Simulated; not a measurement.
## Cost against accuracy in the optics of HfS2 (model structure)

How far do the settings move the optical read-outs of HfS2 (model structure)? The structure is a model built here, which may or may not match a known phase.

Main program and level: unnamed code; DFT, PBE, plane-wave PAW, default files, scalar-relativistic, independent-particle optical response without local fields.

### Step 1. The structure

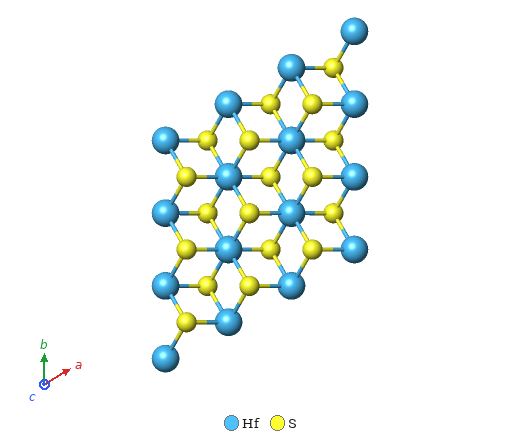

Start, viewed from above; hafnium blue, sulfur yellow. 3×3×1 cells are drawn. Some periodic images of atoms are drawn too.

The cell holds 3 atoms: 1 Hf and 2 S. Its edges and angles: a = 3.549 Å, b = 3.549 Å, c = 29.615 Å, α = 90.0°, β = 90.0°, γ = 60.0°. All Ti replaced by Hf in a single layer of TiS2. Vacuum lies along c. The height across the vacuum is the one that the program set for its solve, not the one typed.

### Step 2. Relaxation

Spectra hang on bond lengths, so the cell is first brought to its minimum.

This step: DFT, PBE, plane-wave PAW, default files, scalar-relativistic, relaxation.

input.yaml

```yaml
crystal:
  lattice:
    - [3.54945476, 0.0, 0.0]
    - [1.77486281, 3.07383979, 0.0]
    - [0.0, 0.0, 18.80506101]
  atoms:
    - { symbol: Hf, position: [0.0, 0.0, 0.50008804] }
    - { symbol: S, position: [0.33278501, 0.33278501, 0.57730387] }
    - { symbol: S, position: [0.66604039, 0.66604039, 0.42269613] }
  periodic: [true, true, false]
kpoints:
  mp_grid: { grid: [9, 9, 1] }
scf:
  occupations: { method: fermi_dirac, width: 0.05 }
hamiltonian:
  xc: pbe
  pseudopotentials: { kind: paw }
output:
  forces: true
  stress: true
relax:
  f_tol: 0.02
  max_steps: 50
  cell: {}
```

Launch:

```bash
> dft run input.yaml --threads 4 --pin off --max-ram 8192MiB --backend cpu --events-out ev --progress --plain --runs-dir out
```

Numbers of over 12 decimals in the logs are rounded to 6 here.

The program printed:

```text
[...]
F+E_penalty+E_count = -17530.20499671 eV   max|allowed force component| = 7.619e-3 eV/Å   (the final SCF, on the basis selected at the relaxed cell)
  cell:  # Å, volume = 342.1439 Å³
    - [3.652452, -8.11425463726503e-5, 0]
    - [1.826295, 3.163076, 0]
    - [0, 0, 29.614816]
  atoms:
    - { symbol: Hf, position: [-0.000338493, -0.000338493, 0.317513] }
    - { symbol: S, position: [0.332915, 0.332915, 0.366318] }
    - { symbol: S, position: [0.666249, 0.666249, 0.268707] }
[key lines of the parts left out:]
SCF converged after 8 iterations
Free energy (F): -17530.204997 eV
Fermi energy:    -5.770351 eV
P = ½ c Tr σ = 0.0023 N/m
```

Wall time 7.9 s (4 threads of AMD EPYC 9R45, shared host); peak memory 0.72 GiB.

With the open boundary the program solves in a cell lengthened to 29.6 Å along the normal; volumes below are of that cell.

Step by step:

```tsv
step	energy less that of the first step (eV)	largest force component (eV/Å)	volume (Å³)
1	0.0000	0.5118	323.11
2	-0.0705	0.2275	340.92
3	-0.0724	0.1219	344.94
4	-0.0750	0.0079	342.14
5*	-0.0756	0.0076	342.14
```

Relaxation steps marked * repeat the geometry before them on a plane-wave basis chosen anew for their cell, so energy and pressure can jump there.

The run keeps the 2 symmetry operations that it works with, so distortions that break them were not tested.

```tsv
cell as run	before	after	change
a (Å)	3.549	3.652	+2.9 %
b (Å)	3.549	3.652	+2.9 %
```

Final coordinates:

```xyz
3
Lattice="3.6525 -0.0001 0.0000 1.8263 3.1631 0.0000 0.0000 0.0000 29.6148" Properties=species:S:1:pos:R:3
Hf   -0.0019   -0.0011    9.4031
S     1.8240    1.0530   10.8484
S     3.6502    2.1073    7.9577
```

The relaxation ends with a largest force component of 0.0076 eV/Å.

### Step 3. Spectrum

The spectrum is a sum over vertical transitions between filled and empty bands at the fixed density, so many empty bands are needed.

This step: DFT, PBE, plane-wave PAW, default files, scalar-relativistic, independent-particle optical response without local fields.

input.yaml

```yaml
crystal:
  lattice:
    - [3.6524517615, -8.11425e-05, 0.0]
    - [1.8262949709, 3.1630761224, 0.0]
    - [0.0, 0.0, 17.89]
  atoms:
    - { symbol: Hf, position: [-0.0003384928, -0.0003384928, 0.5000007452] }
    - { symbol: S, position: [0.332914564, 0.332914564, 0.5807914613] }
    - { symbol: S, position: [0.6662493288, 0.6662493288, 0.4192085387] }
kpoints:
  mp_grid: { grid: [8, 8, 1] }
scf:
  occupations: { method: fixed }
hamiltonian:
  xc: pbe
  pseudopotentials: { kind: paw }
output:
  optics:
    e_range: [0, 10]
    de: 0.05
    sigma: 0.1
    nscf_kmesh: { grid: [16, 16, 1] }
    bands: { spectra_wanted_up_to: 10 }
```

The program printed:

```text
[...]
Crystal: 3 atoms, lattice volume = 206.686 Å³
Basis set: ecut = 420 eV, 3935 PW (Γ)
Bands: 23, of which v1, the nominal top of the filled ones, is band 19 counted from 1 (18 counted from 0)
[...]
k-points: 21 of 64 (time reversal used)
[...]
SCF 1 converged in 11 iterations: F = -17530.204069 eV  dr2 = 7.74e-13
[...]
SCF converged after 11 iterations
Free energy (F): -17530.204069 eV
[...]
Fermi energy:    -1.439369 eV
[...]
(head of the table of spectra)
# eps_inf(xx yy zz) = 4.151341 4.151341 2.827465
# eps_inf_bands = all
# eps_inf_summed_bands(xx yy zz) = 4.120203 4.120202 2.793493
# eps_inf_completed(xx yy zz) = 4.151341 4.151341 2.827465
# k_sum = mesh_cells
# eps2_relative_error = 0.0018
# eps_inf_relative_error = 0.0042
# f_sum_n_eff(xx yy zz) = 19.869468 19.869468 19.759602 of n_electrons = 38.000000
# f_sum_n_eff_momentum_only(xx yy zz) = 21.150470 21.150453 21.131744
# n_bands = 41
# n_bands_set_by = photon_energy
# valid_up_to_ev = 13.930064
# evaluated_top_ev = 78.050000
# all_electron_strengths = true
# band_completion = completed
# lanczos_steps = 9
# wanted_up_to_ev = 10.000000
# change_inside_cells = 0.0007 (estimated)
```

Run time: 18 s. Hardware: 4 threads; peak memory 1.5 GiB.

This step gave:

* static polarisability along x: 4.486 Å
* onset (0.5 % absorbance, or the direct gap if higher): 2.072 eV
* strongest absorbance peak: 2.569 eV
* peak absorbance: 20.71 %
* least direct gap on the mesh: 2.072 eV
* bands summed: 41
* spectra valid up to: 13.93 eV
* program's estimate of the k-sum error in Im epsilon: 0.18 %
* electrons in the f-sum: 19.87

The absorbance of the free sheet, E ∥ x or y has structure finer than the step of the table below, so its rows give means over 0.5 eV, whole bins alone (the curve runs from 0 to 10 eV). Peaks (eV: height): 2.55: 20.6, 4.60: 7.10, 5.35: 18.5, 6.35: 18.4, 8.80: 12.0, 9.80: 11.6.

Absorbance of the free sheet, E ∥ x or y against photon energy; means over each step:

```tsv
photon energy (eV)	absorbance of the free sheet, E ∥ x or y (%)
1.5	0
2.0	1.64
2.5	15.4
3.0	8.53
3.5	3.88
4.0	3.14
4.5	5.30
5.0	6.43
5.5	15.6
6.0	14.8
6.5	15.1
7.0	14.3
7.5	10.4
8.0	9.79
8.5	9.32
9.0	10.4
9.5	9.44
```

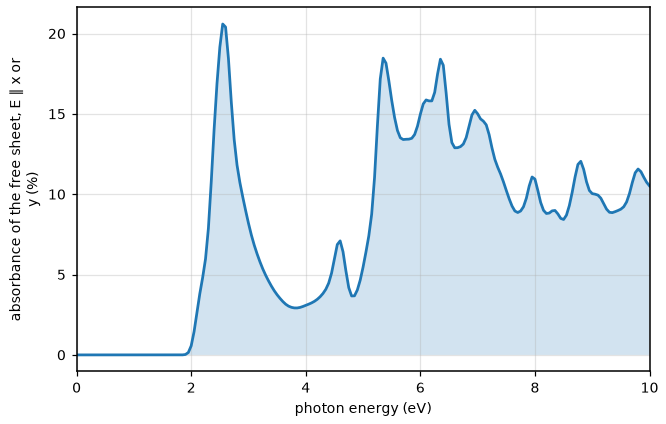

Absorbance of the free sheet, E ∥ x or y, plotted against photon energy.

### Step 4. Uniaxial strain, x -4.0 %

How does the response follow a deformation of the cell?

input.yaml, as its differences from that of step 3:

```diff
@@ -2,4 +2,4 @@
   lattice:
-    - [3.6524517615, -8.11425e-05, 0.0]
-    - [1.8262949709, 3.1630761224, 0.0]
+    - [3.506353691, -8.11425e-05, 0.0]
+    - [1.7532431721, 3.1630761224, 0.0]
     - [0.0, 0.0, 17.89]
@@ -10,3 +10,3 @@
 kpoints:
-  mp_grid: { grid: [8, 8, 1] }
+  mp_grid: { grid: [9, 9, 1] }
 scf:
```

The program printed:

```text
[...]
Crystal: 3 atoms, lattice volume = 198.418 Å³
Basis set: ecut = 420 eV, 3837 PW (Γ)
Bands: 23, of which v1, the nominal top of the filled ones, is band 19 counted from 1 (18 counted from 0)
[...]
k-points: 41 of 81 (time reversal used)
[...]
SCF 1 converged in 11 iterations: F = -17530.138090 eV  dr2 = 1.51e-12
[...]
SCF converged after 11 iterations
Free energy (F): -17530.138090 eV
[...]
Fermi energy:    -1.005152 eV
[...]
(head of the table of spectra)
# eps_inf(xx yy zz) = 4.478224 4.244416 2.895047
# eps_inf_bands = all
# eps_inf_summed_bands(xx yy zz) = 4.447898 4.213400 2.861919
# eps_inf_completed(xx yy zz) = 4.478224 4.244416 2.895047
# k_sum = mesh_cells
# eps2_relative_error = 0.0014
# eps_inf_relative_error = 0.0041
# f_sum_n_eff(xx yy zz) = 19.958167 19.914074 19.845674 of n_electrons = 38.000000
# f_sum_n_eff_momentum_only(xx yy zz) = 21.288287 21.241621 21.272279
# n_bands = 41
# n_bands_set_by = photon_energy
# valid_up_to_ev = 13.833906
# evaluated_top_ev = 78.150000
# all_electron_strengths = true
# band_completion = completed
# lanczos_steps = 9
# wanted_up_to_ev = 10.000000
# change_inside_cells = 0.0008 (estimated)
```

Elapsed: 28 s, on 4 threads; peak memory 2.2 GiB.

Numbers from this step:

- static polarisability along x: 4.952 Å
- onset (0.5 % absorbance, or the direct gap if higher): 1.747 eV
- strongest absorbance peak: 5.924 eV
- peak absorbance: 17.95 %
- least direct gap on the mesh: 1.747 eV
- spectra valid up to: 13.83 eV
- program's estimate of the k-sum error in Im epsilon: 0.14 %
- electrons in the f-sum: 19.96

The atoms keep their fractional positions in the strained cell; they aren't relaxed.

The static polarisability goes from 4.49 to 4.95 Å, the least direct gap goes from 2.07 to 1.75 eV, the onset goes from 2.07 to 1.75 eV and the strongest peak, at 2.57 eV before, now lies at 5.92 eV (another peak of like height takes the lead), at 1.6 times the base run's time.

### Step 5. Another setting tried

In this try the input is made faulty on purpose, to show what that does.

input.yaml, the sections that differ from step 4:

```yaml
crystal:
  lattice:
    - [3.6524517615, -8.11425e-05, 0.0]
    - [1.8262949709, 3.1630761224, 0.0]
    - [0.0, 0.0, 17.89]
  atoms:
    - { symbol: Hf, position: [-0.0003384928, -0.0003384928, 0.5000007452] }
    - { symbol: S, position: [0.332914564, 0.332914564, 0.5807914613] }
    - { symbol: S, position: [0.6662493288, 0.6662493288, 0.4192085387] }
kpoints:
  mp_grid: { grid: [8, 8, 1] }
scf:
  occupations: { method: fixed }
  max_iter: 75
basis:
  ecutrho_ratio: 2
# hamiltonian, output: as in step 4
```

The program printed:

```text
Warning: basis.ecutrho_ratio = 2 (ecutrho = 840 eV) is below the records' recommended 1680 eV
settings of this run that can trade accuracy for cost: basis.ecutrho_ratio < 4. Do not mix this run's numbers with those of runs without the same settings; the input reference describes each key
[...]
Crystal: 3 atoms, lattice volume = 206.686 Å³
Basis set: ecut = 420 eV, 3935 PW (Γ)
Bands: 23, of which v1, the nominal top of the filled ones, is band 19 counted from 1 (18 counted from 0)
Symmetry: 2 space group operations
[...]
k-points: 21 of 64 (time reversal used)
[...]
SCF iter   1: F=—  HF=-17530.203863 eV  |F-HF|=—  |Δ(HF+E_count)|=         —  Δρ=9.33e-4  dr2=2.19e-3  ethr=1.77e-3  ⟨swp⟩=5.3  Hψ=2083  notcnv=0  defer=30
[...]
SCF iter  11: F=-17530.204788 eV  HF=-17530.204788 eV  |F-HF|=7.28e-12  |Δ(HF+E_count)|=    0.00e0  Δρ=1.61e-8  dr2=7.44e-13  ethr=1.00e-12  ⟨swp⟩=6.9  Hψ=1902  notcnv=0
SCF 1 converged in 11 iterations: F = -17530.204788 eV  dr2 = 7.44e-13
[...]
NSCF: frozen V_eff on 73 k-points
[...]
output.optics: what the bands over the 41 summed would add to eps1, eps2 and the energy-loss function is held between a lower and an upper bound (10 Lanczos steps). eps1, eps2 and their loss function (loss_summed_bands) are given on every row as the summed bands alone make them. Along an axis, on a row where the two bounds hold the loss function to about 1 % of the greater of itself and 0.5 % of |1/eps|, its cell (loss_completed) is given, with the completed eps1 and eps2 that it is formed of (a cell that is left empty reads nan in the table and null in the record). The two bounds hold it so along every axis on all 201 rows up to 10.000 eV. [rest of the remark cut]
SCF converged after 11 iterations
Free energy (F): -17530.204788 eV
[...]
Internal energy: -17530.204788 eV  (E = F + TS)
E sigma→0 (E₀):  -17530.204788 eV
Fermi energy:    -1.439194 eV
[...]
--- Band table (eV; the first three rows and the last of 21) ---
  k-point 0: bands = [... 15 lower, -4.0404, -2.2641, -1.4392, -1.4392, 0.6331, 0.6331, 1.3821, 3.8679]
  k-point 1: bands = [... 15 lower, -3.9511, -2.4117, -1.9718, -1.8187, 0.6124, 1.1222, 1.7105, 3.5803]
  k-point 2: bands = [... 15 lower, -3.7928, -3.7731, -2.3209, -1.9329, 0.2605, 1.8868, 2.2463, 3.5913]
  k-point 20: bands = [... 15 lower, -3.8154, -3.6638, -2.6800, -2.4888, -0.1285, 2.6444, 2.6893, 4.7812]
[...]
```

The job ended after 18 s (4 threads; peak memory 1.4 GiB).

In the SCF lines HF is the Harris–Foulkes energy and dr2 the Hartree energy of the density residual, in eV; the loop may stop once dr2 is under the threshold and the program's other checks hold. Hψ counts applications of the Hamiltonian.

The run finished. A setting was moved off its sound value on purpose, so it serves as a test and not as the result.

The fault put into the input: a density cutoff under four times the waves' (basis.ecutrho_ratio = 2).

The base run's input doesn't have this fault.

The static polarisability stays at 4.49 Å, the least direct gap stays at 2.07 eV, the onset stays at 2.07 eV and the strongest peak stays at 2.57 eV, at about the same cost.

The absorbance of the free sheet has structure finer than the step of the table below, so its rows give means over 0.5 eV, whole bins alone (the curve runs from 0 to 10 eV). Peaks (eV: height): sound run 2.55: 20.6, 4.60: 7.10, 5.35: 18.5, 6.35: 18.4, 8.80: 12.0, 9.80: 11.6; this run 2.55: 20.6, 4.60: 7.10, 5.35: 18.5, 6.35: 18.4, 8.80: 11.9, 9.80: 11.6.

The runs together. The absorbance of the free sheet by photon energy; means over each step:

```tsv
photon energy (eV)	sound run (%)	this run (%)
1.5	0	0
2.0	1.64	1.64
2.5	15.4	15.4
3.0	8.53	8.53
3.5	3.88	3.88
4.0	3.14	3.14
4.5	5.30	5.30
5.0	6.43	6.43
5.5	15.6	15.6
6.0	14.8	14.8
6.5	15.1	15.2
7.0	14.3	14.3
7.5	10.4	10.4
8.0	9.79	9.82
8.5	9.32	9.33
9.0	10.4	10.4
9.5	9.44	9.44
```

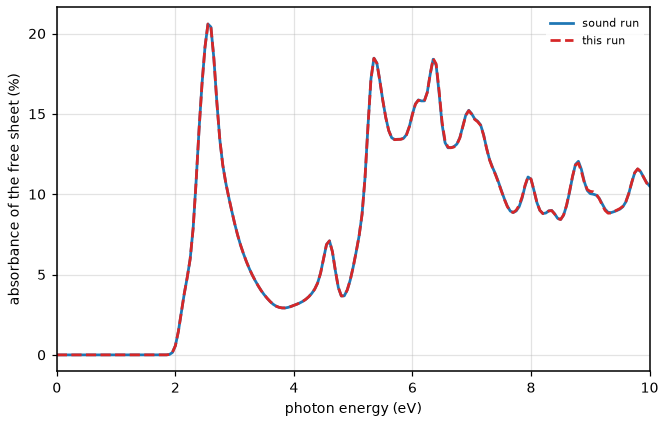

Absorbance of the free sheet, plotted against photon energy.

### Step 6. Settings drawn wide

A setting or two is moved away from the usual value to see whether the spectrum cares.

input.yaml, the sections that differ from step 5:

```yaml
kpoints:
  mp_grid: { grid: [4, 4, 1] }
scf:
  occupations: { method: fixed }
hamiltonian:
  xc: pbe
  pseudopotentials: { kind: paw }
  hubbard: { sites: [{ species: Hf, l: d, u_eff: 4.0 }], double_counting: amf }
basis:
  ecutrho_ratio: 12
# crystal, output: as in step 5
```

The program printed:

```text
Hf: projections on atomic orbitals take those of the free atom [Kr 4d10] 4f14 5s2 5p6 5d2 6s2, of charge +0.00 (hamiltonian.pseudopotentials.projection_atoms); the dataset's partial waves leave at most 4.9e-5 of an orbital's norm unspanned inside its sphere
S: projections on atomic orbitals take those of the free atom [Ne] 3s2 3p4, of charge +0.00 (hamiltonian.pseudopotentials.projection_atoms); the dataset's partial waves leave at most 1.6e-7 of an orbital's norm unspanned inside its sphere
[...]
Crystal: 3 atoms, lattice volume = 206.686 Å³
Basis set: ecut = 420 eV, 3935 PW (Γ)
Bands: 23, of which v1, the nominal top of the filled ones, is band 19 counted from 1 (18 counted from 0)
Symmetry: 2 space group operations
[...]
k-points: 7 of 16 (time reversal used)
[...]
SCF iter   1: F=—  HF=-17531.100047 eV  |F-HF|=—  |Δ(HF+E_count)|=         —  Δρ=3.12e-2  dr2=3.29e0  ethr=3.10e-3  ⟨swp⟩=5.0  Hψ=666  notcnv=0  defer=9
[...]
SCF iter  13: F=-17530.292231 eV  HF=-17530.292231 eV  |F-HF|=2.91e-11  |Δ(HF+E_count)|=  7.28e-12  Δρ=2.18e-8  dr2=7.17e-13  ethr=1.00e-12  ⟨swp⟩=6.9  Hψ=665  notcnv=0
SCF 1 converged in 13 iterations: F = -17530.292231 eV  dr2 = 7.17e-13
[...]
SCF converged after 13 iterations
Free energy (F): -17530.292231 eV
[...]
Internal energy: -17530.292231 eV  (E = F + TS)
E sigma→0 (E₀):  -17530.292231 eV
Fermi energy:    -1.416195 eV
[...]
DFT+U double counting: amf (around mean field; hamiltonian.hubbard.double_counting)
--- Band table (eV; the first three rows and the last of 7) ---
  k-point 0: bands = [... 15 lower, -4.2105, -2.2398, -1.4162, -1.4162, 0.8997, 0.8997, 1.6093, 3.8839]
  k-point 1: bands = [... 15 lower, -3.9741, -3.7080, -2.2607, -1.9055, 0.5104, 2.1639, 2.4755, 3.3396]
  k-point 2: bands = [... 15 lower, -3.9556, -3.6527, -2.6546, -2.4694, 0.1123, 2.8377, 2.9558, 4.6349]
  k-point 6: bands = [... 15 lower, -3.9556, -3.6527, -2.6546, -2.4694, 0.1123, 2.8377, 2.9558, 4.6350]
Occupation matrices written to <dir>
```

Elapsed: 20 s, on 4 threads; peak memory 1.7 GiB.

The run finished with changed settings (basis.ecutrho_ratio = 12, kpoints.mp_grid.grid = [4, 4, 1] and hamiltonian.hubbard); it serves as a test.

The static polarisability goes from 4.49 to 4.14 Å, the least direct gap goes from 2.07 to 2.32 eV, the onset goes from 2.07 to 2.32 eV and the strongest peak goes from 2.57 to 2.76 eV, at about the same cost.

The absorbance of the free sheet has structure finer than the step of the table below, so its rows give means over 0.5 eV, whole bins alone (the curve runs from 0 to 10 eV). Peaks (eV: height): sound run 2.55: 20.6, 4.60: 7.10, 5.35: 18.5, 6.35: 18.4, 8.80: 12.0, 9.80: 11.6; this run 2.75: 21.0, 5.45: 20.5, 6.55: 17.6, 9.70: 12.1.

The runs together. Table of absorbance of the free sheet by photon energy; means over each step:

```tsv
photon energy (eV)	sound run (%)	this run (%)
1.5	0	0
2.0	1.64	0.0576
2.5	15.4	9.23
3.0	8.53	13.1
3.5	3.88	5.20
4.0	3.14	2.92
4.5	5.30	3.36
5.0	6.43	11.5
5.5	15.6	17.9
6.0	14.8	13.8
6.5	15.1	16.4
7.0	14.3	12.2
7.5	10.4	10.4
8.0	9.79	9.41
8.5	9.32	8.13
9.0	10.4	9.56
9.5	9.44	10.1
```

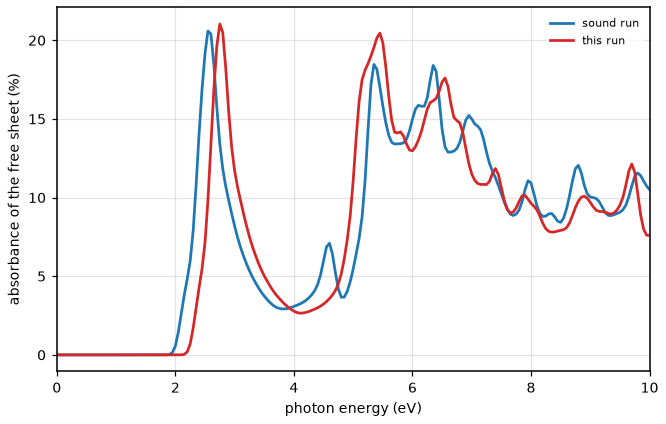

Absorbance of the free sheet against photon energy.

(Continued in part 2 of 2.)

[Logs are printed without paths, hosts, clocks, repeated set-up lines and the standing remarks that a program may print on its own settings, such as how far it seeks lower states.]

[Hosts, paths, dates, database ids (printed as entryN), source tags and the programs' standing remarks are cut or masked in the printed files.]
